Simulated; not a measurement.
# AlN: Seebeck coefficient, conductivity and power factor with electrons

AlN, hexagonal, space group P6₃mc (No. 186), a = 3.113 Å and c = 4.981 Å, at 600 K. The bands were computed in the unnamed code with LDA on 24 × 24 × 12 k-points. The Boltzmann equation is solved for rigid bands with a constant relaxation time τ. The cell is the measured one.

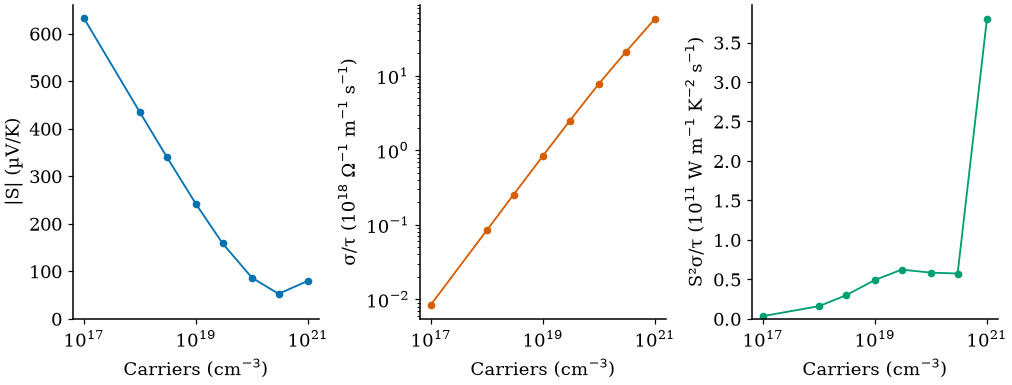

Here S²σ/τ still rises at 10²¹ cm⁻³, the heaviest doping shown, where |S| is 80 µV/K. To turn this into a power factor one needs τ, which these bands don't give: with τ = 10 fs it would be 38 µW cm⁻¹ K⁻². Whether the crystal can be doped that far is another question.

Wall times in the study that this comes from, which may hold more runs than are used here (unnamed code, LDA, AlN, 4 atoms, cutoff 420 eV), all on 4 threads of Arm Neoverse V1, shared host:

| run | k-mesh | dense mesh | runs | wall time |
| --- | --- | --- | --- | --- |
| SCF | 6×6×4 | – | 1 | 0.43 s |
| relaxation of atoms | 9×9×6 | – | 1 | 3.3 s |
| SCF, dense-mesh levels and bands, from a saved state | 9×9×6 | 24×24×12 | 1 | 5.9 s |
| SCF and states at listed k-points, from a saved state | 9×9×6 | – | 2 | 1.2 to 3.4 s each |
